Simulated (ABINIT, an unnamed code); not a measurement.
# A GW chain in ABINIT: SrAlSiH (P3m1), part 2 of 3

Aim: the G0W0 gap of SrAlSiH (P3m1) on LDA, step by step.

ABINIT 10.8.3; LDA and many-body steps on it, plane waves. Known limits of the many-body steps: not at the basis limit; no spin-orbit coupling; coarse k mesh.

So far. Step 2 (Ground state): The gap is indirect, with the least direct gap 0.70 eV higher.

### Step 3. Bands along the symmetry lines

Level of this step: DFT, LDA, plane waves, norm-conserving pseudopotentials (ABINIT).

The cheap functional maps the bands first; the places of the edges decide which points the dearer methods must see.

Input file run.abi:

```
acell 3*1.0 Angstrom
rprim 
  4.229390707967 0.000000000008 0.000000000000
  -2.114695353990 3.662759795625 0.000000000000
  0.000000000000 0.000000000000 4.964784000000
ntypat 4
znucl 38 13 14 1
natom 4
typat 1 2 3 4
xred 
  0.000000000000 0.000000000000 0.000185000000
  0.666666666667 0.333333333333 0.460426000000
  0.333333333333 0.666666666667 0.554735000000
  0.666666666667 0.333333333333 0.107654000000
pp_dirpath "pseudos"
pseudos "Sr.upf, Al.upf, Si.upf, H.upf"
ecut 31
iscf -2
irdden 1
kptopt 0
nkpt 75
kpt 
  0.00000000 0.00000000 0.00000000
  0.06250000 0.00000000 0.00000000
  0.12500000 0.00000000 0.00000000
  0.18750000 0.00000000 0.00000000
  0.25000000 0.00000000 0.00000000
  0.31250000 0.00000000 0.00000000
  0.37500000 0.00000000 0.00000000
  0.43750000 0.00000000 0.00000000
  0.50000000 0.00000000 0.00000000
  0.47916667 0.04166667 0.00000000
  0.45833333 0.08333333 0.00000000
  0.43750000 0.12500000 0.00000000
  0.41666666 0.16666666 0.00000000
  0.39583333 0.20833333 0.00000000
  0.37500000 0.25000000 0.00000000
  0.35416666 0.29166666 0.00000000
  0.33333333 0.33333333 0.00000000
  0.29166666 0.29166666 0.00000000
  0.25000000 0.25000000 0.00000000
  0.20833333 0.20833333 0.00000000
  0.16666666 0.16666666 0.00000000
  0.12500000 0.12500000 0.00000000
  0.08333333 0.08333333 0.00000000
  0.04166667 0.04166667 0.00000000
  0.00000000 0.00000000 0.00000000
  0.00000000 0.00000000 0.06250000
  0.00000000 0.00000000 0.12500000
  0.00000000 0.00000000 0.18750000
  0.00000000 0.00000000 0.25000000
  0.00000000 0.00000000 0.31250000
  0.00000000 0.00000000 0.37500000
  0.00000000 0.00000000 0.43750000
  0.00000000 0.00000000 0.50000000
  0.06250000 0.00000000 0.50000000
  0.12500000 0.00000000 0.50000000
  0.18750000 0.00000000 0.50000000
  0.25000000 0.00000000 0.50000000
  0.31250000 0.00000000 0.50000000
  0.37500000 0.00000000 0.50000000
  0.43750000 0.00000000 0.50000000
  0.50000000 0.00000000 0.50000000
  0.47916667 0.04166667 0.50000000
  0.45833333 0.08333333 0.50000000
  0.43750000 0.12500000 0.50000000
  0.41666666 0.16666666 0.50000000
  0.39583333 0.20833333 0.50000000
  0.37500000 0.25000000 0.50000000
  0.35416666 0.29166666 0.50000000
  0.33333333 0.33333333 0.50000000
  0.29166666 0.29166666 0.50000000
  0.25000000 0.25000000 0.50000000
  0.20833333 0.20833333 0.50000000
  0.16666666 0.16666666 0.50000000
  0.12500000 0.12500000 0.50000000
  0.08333333 0.08333333 0.50000000
  0.04166667 0.04166667 0.50000000
  0.00000000 0.00000000 0.50000000
  0.50000000 0.00000000 0.50000000
  0.50000000 0.00000000 0.43750000
  0.50000000 0.00000000 0.37500000
  0.50000000 0.00000000 0.31250000
  0.50000000 0.00000000 0.25000000
  0.50000000 0.00000000 0.18750000
  0.50000000 0.00000000 0.12500000
  0.50000000 0.00000000 0.06250000
  0.50000000 -0.00000000 0.00000000
  0.33333333 0.33333333 0.50000000
  0.33333333 0.33333333 0.43750000
  0.33333333 0.33333333 0.37500000
  0.33333333 0.33333333 0.31250000
  0.33333333 0.33333333 0.25000000
  0.33333333 0.33333333 0.18750000
  0.33333333 0.33333333 0.12500000
  0.33333333 0.33333333 0.06250000
  0.33333333 0.33333333 0.00000000
istwfk *1
nband 16
nbdbuf 2
tolwfr 1e-08
nstep 40
prtwf 0
prtvol 0
indata_prefix "in"
outdata_prefix "out"
tmpdata_prefix "tmp"
```

On the command line:

```console
OMP_NUM_THREADS=1 mpirun -n 4 abinit run.abi > log
```

Numbers of over 12 decimals in the logs are rounded to 6 here.

What it wrote:

```text
.Version 10.8.3 of ABINIT. v10.8.2 released Aug 2026.

 Symmetries : space group P3 m 1 (#156); Bravais hP (primitive hexag.)
[... echo of the input left out ...]
== DATASET  1 ==================================================================
-   mpi_nproc: 4, omp_nthreads: 1 (-1 if OMP is not activated)

--- !DatasetInfo
iteration_state: {dtset: 1, }
dimensions: {natom: 4, nkpt: 75, mband: 16, nsppol: 1, nspinor: 1, nspden: 1, mpw: 4320, }
cutoff_energies: {ecut:  31.0, pawecutdg:  -1.0, }
electrons: {nelect:   1.80000000E+01, charge:   0.00000000E+00, occopt:   1.00000000E+00, tsmear:   1.00000000E-02, }

 Real(R)+Recip(G) space primitive vectors, cartesian coordinates (Bohr,Bohr^-1):
 R(1)=  7.9923901  0.0000000  0.0000000  G(1)=  0.1251190  0.0722375  0.0000000
 R(2)= -3.9961951  6.9216129  0.0000000  G(2)=  0.0000000  0.1444750  0.0000000
 R(3)=  0.0000000  0.0000000  9.3820820  G(3)=  0.0000000  0.0000000  0.1065861
 Unit cell volume ucvol=  5.1901894E+02 bohr^3
 Angles (23,13,12)=  9.00000000E+01  9.00000000E+01  1.20000000E+02 degrees

 getcut: wavevector=  0.0000  0.0000  0.0000  ngfft=  45  45  48
         ecut(hartree)=     31.000   => boxcut(ratio)=   2.04125

--- Pseudopotential description ------------------------------------------------
- Sr Generated using ONCVPSP code by D. R. Hamann
- 38.00000  10.00000  180309                  znucl, zion, pspdat
12 -1012 2 -1 1812                            pspcod,pspxc,lmax,lloc,mmax
     nproj     2     2     2
  pspatm : epsatm=   12.22067766
         --- l  ekb(1:nproj) -->
             0   10.067142    1.054393
             1    7.520551    1.675795
             2    4.085003    0.971115
 pspatm: atomic psp has been read  and splines computed

- Al Generated using ONCVPSP code by D. R. Hamann
- 13.00000   3.00000  180309                  znucl, zion, pspdat
12 -1012 2 -1 1854                            pspcod,pspxc,lmax,lloc,mmax
     nproj     2     2     2
  pspatm : epsatm=    0.57439143
         --- l  ekb(1:nproj) -->
[...]
pspatm: atomic psp has been read  and splines computed

- Si Generated using ONCVPSP code by D. R. Hamann
- 14.00000   4.00000  180309                  znucl, zion, pspdat
12 -1012 2 -1 1510                            pspcod,pspxc,lmax,lloc,mmax
     nproj     2     2     2
  pspatm : epsatm=    6.67003958
         --- l  ekb(1:nproj) -->
[...]
pspatm: atomic psp has been read  and splines computed

- H Generated using ONCVPSP code by D. R. Hamann
-  1.00000   1.00000  180309                  znucl, zion, pspdat
12 -1012 1 -1 1180                            pspcod,pspxc,lmax,lloc,mmax
     nproj     2     1     0
  pspatm : epsatm=    0.35439867
         --- l  ekb(1:nproj) -->
[...]
1   -0.275071
 pspatm: atomic psp has been read  and splines computed

[...]
Non-SCF case, kpt    3 (  0.12500  0.00000  0.00000), residuals and eigenvalues=
[...]
3.4583E-01  3.5533E-01  3.5871E-01  3.8147E-01
[...]
Non-SCF case, kpt   74 (  0.33333  0.33333  0.06250), residuals and eigenvalues=
[...]
Non-SCF case, kpt   75 (  0.33333  0.33333  0.00000), residuals and eigenvalues=
[...]
-1.0823E+00 -4.2701E-01 -4.2562E-01 -4.2470E-01 -4.9983E-02 -2.4538E-02
  7.1957E-02  1.0826E-01  1.7833E-01  2.4193E-01  3.0195E-01  3.4353E-01
[...]
--- !ResultsGS
iteration_state: {dtset: 1, }
comment   : Summary of ground state results
lattice_vectors:
- [  7.9923901,   0.0000000,   0.0000000, ]
- [ -3.9961951,   6.9216129,   0.0000000, ]
- [  0.0000000,   0.0000000,   9.3820820, ]
lattice_lengths: [   7.99239,    7.99239,    9.38208, ]
lattice_angles: [ 90.000,  90.000, 120.000, ] # degrees, (23, 13, 12)
lattice_volume:   5.1901894E+02
convergence: {deltae:  0.000E+00, res2:  0.000E+00, residm:  9.996E-09, diffor:  0.000E+00, }
etotal    :  -4.15405859E+01
entropy   :   0.00000000E+00
fermie    :   2.05492941E-01
cartesian_stress_tensor: null
pressure_GPa: null
xred      :
- [  0.0000E+00,   0.0000E+00,   1.8500E-04, Sr]
- [  6.6667E-01,   3.3333E-01,   4.6043E-01, Al]
- [  3.3333E-01,   6.6667E-01,   5.5473E-01, Si]
- [  6.6667E-01,   3.3333E-01,   1.0765E-01,  H]
cartesian_forces: null
force_length_stats: {min: null, max: null, mean: null, }

 Integrated electronic density in atomic spheres:
 ------------------------------------------------
 Atom  Sphere_radius  Integrated_density
[...]
================================================================================

 ----iterations are completed or convergence reached----

 Mean square residual over all n,k,spin=   56.746E-10; max=  99.962E-10
 reduced coordinates (array xred) for    4 atoms
[...]
0.333333333333      0.666666666667      0.554735000000
       0.666666666667      0.333333333333      0.107654000000

 cartesian coordinates (angstrom) at end:
[...]
3     -4.33e-12     2.441840     2.754139
    4      2.114695     1.220920     0.534479
 length scales=  1.889726125908  1.889726125908  1.889726125908 bohr
              =  1.000000000000  1.000000000000  1.000000000000 angstroms
 prteigrs : about to open file out_EIG
 Eigenvalues (hartree) for nkpt=  75  k points:
 kpt#   1, nband= 16, wtk=  1.00000, kpt=  0.0000  0.0000  0.0000 (reduced coord)
[...]
kpt#   2, nband= 16, wtk=  1.00000, kpt=  0.0625  0.0000  0.0000 (reduced coord)
[...]
kpt#   3, nband= 16, wtk=  1.00000, kpt=  0.1250  0.0000  0.0000 (reduced coord)
[...]
kpt#  74, nband= 16, wtk=  1.00000, kpt=  0.3333  0.3333  0.0625 (reduced coord)
[...]
kpt#  75, nband= 16, wtk=  1.00000, kpt=  0.3333  0.3333  0.0000 (reduced coord)
  -1.08235   -0.42701   -0.42562   -0.42470   -0.04998   -0.02454    0.07196    0.10826
   0.17833    0.24193    0.30195    0.34353    0.37875    0.40871    0.41011    0.41882

== END DATASET(S) ==============================================================
================================================================================

 -outvars: echo values of variables after computation  --------
            nband          16
             nkpt          75
          spgroup         156
 [... the other variables as echoed above ...]

 Calculation completed.
```

Hardware: 4 MPI ranks of Arm Neoverse V2, shared host.

This step gave:

```yaml
gap: 0.5279 eV
k_of_the_valence_top: 0, 0, 0.5
k_of_the_conduction_bottom: 0.5, 0, 0.125
least_direct_gap: 1.231 eV
```

The gap is 0.528 eV, −0.005 eV from the run before at this level.

Electronic bands along the path, in eV, zero at the top of the highest filled band:

```csv
point,band 6,band 7,band 8,band 9,band 10,band 11,band 12,band 13
Γ,-4.38,-1.45,-0.67,-0.67,1.44,2.92,2.92,4.23
M,-6.29,-3.15,-1.50,-0.70,0.53,2.07,2.72,3.00
K,-6.26,-3.63,-2.65,-0.74,0.99,2.62,3.76,4.71
Γ,-4.38,-1.45,-0.67,-0.67,1.44,2.92,2.92,4.23
A,-5.91,-0.28,-0.28,0.00,1.72,1.72,1.94,2.65
L,-5.64,-3.98,-1.82,-1.54,1.29,3.05,4.38,4.70
H,-6.05,-3.77,-2.93,-1.20,1.96,4.09,4.78,4.86
A,-5.91,-0.28,-0.28,0.00,1.72,1.72,1.94,2.65
jump to L,-5.64,-3.98,-1.82,-1.54,1.29,3.05,4.38,4.70
M,-6.29,-3.15,-1.50,-0.70,0.53,2.07,2.72,3.00
jump to H,-6.05,-3.77,-2.93,-1.20,1.96,4.09,4.78,4.86
K,-6.26,-3.63,-2.65,-0.74,0.99,2.62,3.76,4.71
```

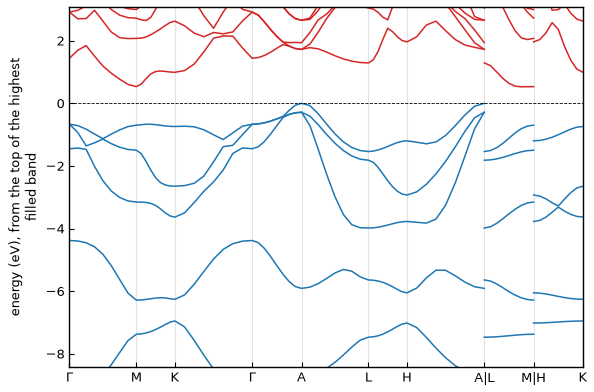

Electronic bands along the path; lines of filled and empty bands in two colours.

### Step 4. Empty states on the mesh, 3×3×2 mesh, 84 bands

The sums over transitions need many empty states on a uniform mesh; this step solves for them.

Input file run.abi:

```
acell 3*1.0 Angstrom
rprim 
  4.229390707967 0.000000000008 0.000000000000
  -2.114695353990 3.662759795625 0.000000000000
  0.000000000000 0.000000000000 4.964784000000
ntypat 4
znucl 38 13 14 1
natom 4
typat 1 2 3 4
xred 
  0.000000000000 0.000000000000 0.000185000000
  0.666666666667 0.333333333333 0.460426000000
  0.333333333333 0.666666666667 0.554735000000
  0.666666666667 0.333333333333 0.107654000000
pp_dirpath "pseudos"
pseudos "Sr.upf, Al.upf, Si.upf, H.upf"
ecut 31
ngkpt 3 3 2
nshiftk 1
shiftk 0 0 0
kptopt 1
chksymbreak 0
iscf -2
irdden 1
istwfk *1
nband 84
nbdbuf 6
tolwfr 1e-09
nstep 60
prtvol 0
indata_prefix "in"
outdata_prefix "out"
tmpdata_prefix "tmp"
```

What it wrote:

```text
.Version 10.8.3 of ABINIT. v10.8.2 released Aug 2026.

 Symmetries : space group P3 m 1 (#156); Bravais hP (primitive hexag.)
[... echo of the input left out ...]
== DATASET  1 ==================================================================
-   mpi_nproc: 4, omp_nthreads: 1 (-1 if OMP is not activated)

--- !DatasetInfo
iteration_state: {dtset: 1, }
dimensions: {natom: 4, nkpt: 6, mband: 84, nsppol: 1, nspinor: 1, nspden: 1, mpw: 4308, }
cutoff_energies: {ecut:  31.0, pawecutdg:  -1.0, }
electrons: {nelect:   1.80000000E+01, charge:   0.00000000E+00, occopt:   1.00000000E+00, tsmear:   1.00000000E-02, }

 Real(R)+Recip(G) space primitive vectors, cartesian coordinates (Bohr,Bohr^-1):
 R(1)=  7.9923901  0.0000000  0.0000000  G(1)=  0.1251190  0.0722375  0.0000000
 R(2)= -3.9961951  6.9216129  0.0000000  G(2)=  0.0000000  0.1444750  0.0000000
 R(3)=  0.0000000  0.0000000  9.3820820  G(3)=  0.0000000  0.0000000  0.1065861
 Unit cell volume ucvol=  5.1901894E+02 bohr^3
 Angles (23,13,12)=  9.00000000E+01  9.00000000E+01  1.20000000E+02 degrees

 getcut: wavevector=  0.0000  0.0000  0.0000  ngfft=  45  45  48
         ecut(hartree)=     31.000   => boxcut(ratio)=   2.04125

--- Pseudopotential description ------------------------------------------------
- Sr Generated using ONCVPSP code by D. R. Hamann
- 38.00000  10.00000  180309                  znucl, zion, pspdat
12 -1012 2 -1 1812                            pspcod,pspxc,lmax,lloc,mmax
     nproj     2     2     2
  pspatm : epsatm=   12.22067766
         --- l  ekb(1:nproj) -->
             0   10.067142    1.054393
             1    7.520551    1.675795
             2    4.085003    0.971115
 pspatm: atomic psp has been read  and splines computed

- Al Generated using ONCVPSP code by D. R. Hamann
- 13.00000   3.00000  180309                  znucl, zion, pspdat
12 -1012 2 -1 1854                            pspcod,pspxc,lmax,lloc,mmax
     nproj     2     2     2
  pspatm : epsatm=    0.57439143
         --- l  ekb(1:nproj) -->
[...]
pspatm: atomic psp has been read  and splines computed

- Si Generated using ONCVPSP code by D. R. Hamann
- 14.00000   4.00000  180309                  znucl, zion, pspdat
12 -1012 2 -1 1510                            pspcod,pspxc,lmax,lloc,mmax
     nproj     2     2     2
  pspatm : epsatm=    6.67003958
         --- l  ekb(1:nproj) -->
[...]
pspatm: atomic psp has been read  and splines computed

- H Generated using ONCVPSP code by D. R. Hamann
-  1.00000   1.00000  180309                  znucl, zion, pspdat
12 -1012 1 -1 1180                            pspcod,pspxc,lmax,lloc,mmax
     nproj     2     1     0
  pspatm : epsatm=    0.35439867
         --- l  ekb(1:nproj) -->
[...]
1   -0.275071
 pspatm: atomic psp has been read  and splines computed

[...]
Non-SCF case, kpt    1 (  0.00000  0.00000  0.00000), residuals and eigenvalues=
  7.19E-10  3.98E-10  1.22E-10  3.64E-10  1.16E-10  2.81E-10  1.25E-10  1.85E-10
  2.60E-10  4.22E-10  1.88E-10  4.82E-10  6.22E-10  8.94E-10  2.24E-10  5.68E-10
  2.69E-10  2.53E-10  3.52E-10  1.72E-10  8.47E-10  2.56E-10  3.08E-10  7.39E-10
[...]
2.98E-09  4.12E-08  4.86E-05  4.72E-05
 -1.0829E+00 -4.2642E-01 -4.2016E-01 -4.2016E-01 -1.3861E-01  4.4480E-02
  1.5218E-01  1.8095E-01  1.8095E-01  2.5842E-01  3.1265E-01  3.1265E-01
  3.6083E-01  3.6083E-01  3.7190E-01  3.7190E-01  3.7408E-01  3.9889E-01
[...]
1.7049E+00  1.7109E+00  1.7646E+00  1.8046E+00  1.8046E+00  1.8576E+00
  1.8576E+00  1.8822E+00  1.8918E+00  1.8918E+00  1.9460E+00  1.9738E+00
 prteigrs : prtvol=0 or 1, do not print more k-points.

--- !ResultsGS
iteration_state: {dtset: 1, }
comment   : Summary of ground state results
lattice_vectors:
- [  7.9923901,   0.0000000,   0.0000000, ]
- [ -3.9961951,   6.9216129,   0.0000000, ]
- [  0.0000000,   0.0000000,   9.3820820, ]
lattice_lengths: [   7.99239,    7.99239,    9.38208, ]
lattice_angles: [ 90.000,  90.000, 120.000, ] # degrees, (23, 13, 12)
lattice_volume:   5.1901894E+02
convergence: {deltae:  0.000E+00, res2:  0.000E+00, residm:  9.991E-10, diffor:  0.000E+00, }
etotal    :  -4.15405859E+01
entropy   :   0.00000000E+00
fermie    :   2.05492941E-01
cartesian_stress_tensor: null
pressure_GPa: null
xred      :
- [  0.0000E+00,   0.0000E+00,   1.8500E-04, Sr]
- [  6.6667E-01,   3.3333E-01,   4.6043E-01, Al]
- [  3.3333E-01,   6.6667E-01,   5.5473E-01, Si]
- [  6.6667E-01,   3.3333E-01,   1.0765E-01,  H]
cartesian_forces: null
force_length_stats: {min: null, max: null, mean: null, }

 Integrated electronic density in atomic spheres:
 ------------------------------------------------
 Atom  Sphere_radius  Integrated_density
[...]
================================================================================

 ----iterations are completed or convergence reached----

 Mean square residual over all n,k,spin=   51.393E-11; max=  99.914E-11
 reduced coordinates (array xred) for    4 atoms
[...]
0.333333333333      0.666666666667      0.554735000000
       0.666666666667      0.333333333333      0.107654000000

 cartesian coordinates (angstrom) at end:
    1      0.000000     0.000000     0.000918485
    2      2.114695     1.220920     2.285916
    3     -4.33e-12     2.441840     2.754139
    4      2.114695     1.220920     0.534479
 length scales=  1.889726125908  1.889726125908  1.889726125908 bohr
              =  1.000000000000  1.000000000000  1.000000000000 angstroms
 prteigrs : about to open file out_EIG
 Eigenvalues (hartree) for nkpt=   6  k points:
 kpt#   1, nband= 84, wtk=  0.05556, kpt=  0.0000  0.0000  0.0000 (reduced coord)
[...]
1.51004    1.51598    1.56385    1.63811    1.64009    1.64009    1.67811    1.70495
   1.70495    1.71094    1.76459    1.80461    1.80461    1.85757    1.85757    1.88217
   1.89182    1.89182    1.94598    1.97384
 prteigrs : prtvol=0 or 1, do not print more k-points.

== END DATASET(S) ==============================================================
================================================================================

 -outvars: echo values of variables after computation  --------
            nband          84
             nkpt           6
          spgroup         156
 [... the other variables as echoed above ...]

 Calculation completed.
```

Hardware: 4 MPI ranks.

Numbers from this step:

```
gap                                                           : 0.8991 eV
k of the valence top                                          : 0, 0, 0.5
k of the conduction bottom                                    : 0.3333, 0, 0
least direct gap                                              : 1.724 eV
k points computed                                             : 6
lowest point of the top converged band, above the valence top : 41.61 eV
```

On this mesh the gap is 0.899 eV. The earlier step found 0.533 eV, so this mesh misses an edge.

(Part 2 of 3 ends here.)

[Paths, hosts, dates, memory and timing lines, banners, echoed tables and standing remarks are left out of the program output.]

[Logs are printed without paths, hosts, clocks, repeated set-up lines and the standing remarks that a program may print on its own settings, such as how far it seeks lower states.]

[Runs of the session that timed out or met a known fault of the program may be left out.]

[Hosts, paths, dates, database ids (printed as entryN), source tags and the programs' standing remarks are cut or masked in the printed files.]

[G0W0 gaps are taken among the corrected bands and points alone; a level outside them can change the order at an edge.]

[Where the unnamed code stands beside ABINIT at settings called matched, ABINIT's density can come from a denser mesh and the files from another edition; pairs whose starting gaps differed by over 0.03 eV were left out, so agreement reads better than it is.]
